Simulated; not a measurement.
System: Rh, space group P6_3/mmc (No. 194).

The given structure:
```xyz
4
Lattice="2.6917 0.0000 0.0000 -1.3459 2.3311 0.0000 0.0000 0.0000 8.7981" Properties=species:S:1:pos:R:3 pbc="T T T"
Rh    1.3459    0.7770    6.5986
Rh    0.0000    0.0000    4.3990
Rh    0.0000    1.5541    2.1995
Rh    0.0000    0.0000    0.0000
```

How it was computed, with an electronic-structure code: all-electron LAPW DFT, no spin polarisation; energies at scaled volumes of the given cell, shape and fractions fixed, counted from the fit's minimum, third-order Birch-Murnaghan fit. Level: PBEsol.

```json
{"setting": "k mesh", "value": "11×11×3"}
{"setting": "occupations", "value": "Fermi–Dirac"}
{"setting": "smearing width", "value": "0.05 eV"}
{"setting": "potentials", "value": "all electron LAPW, scalar relativistic"}
{"setting": "program settings", "value": "basis error eV/atom 0.001"}
```

Predict the energy and pressure against volume. The volume takes the values 12.97, 13.25, 13.53, 13.80, 14.08, 14.35, 14.63 Å³/atom.

A third-order Birch–Murnaghan fit gives V0 = 13.53 Å³/atom, B0 = 294 GPa and B′ = 5.1. The energy is 22.86 meV/atom at volume 12.97 Å³/atom and 69.92 meV/atom at 14.63 Å³/atom; the lowest computed point is at volume 13.53 Å³/atom (0.00 meV/atom), in a single well. The pressure falls from 13.74 GPa at volume 12.97 Å³/atom to −18.79 GPa at 14.63 Å³/atom, and changes sign near 13.53 Å³/atom.

| volume (Å³/atom) | energy (meV/atom) | pressure (GPa) |
| --- | --- | --- |
| 12.97 | 22.86 | 13.74 |
| 13.25 | 5.56 | 6.49 |
| 13.53 | 0.00 | 0.09 |
| 13.80 | 4.81 | −5.56 |
| 14.08 | 18.77 | −10.54 |
| 14.35 | 40.80 | −14.93 |
| 14.63 | 69.92 | −18.79 |

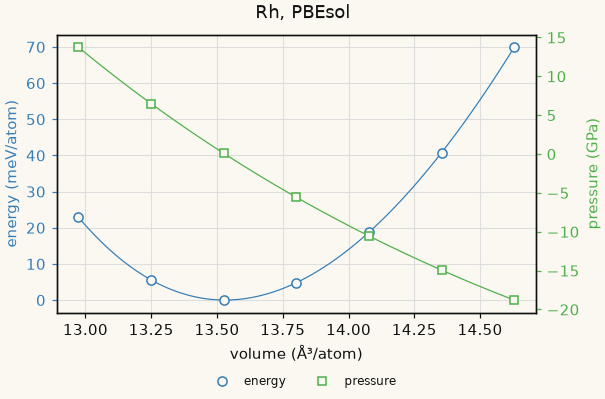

Note: shape and atomic fractions are frozen while scaling, which makes layered, chain and framework solids too stiff.

The PBEsol equation of state behind this (4 atoms in its input) took 2.8 min on 2 threads of Arm Neoverse V2. The host was shared, so the time is rough. The program was a development build.
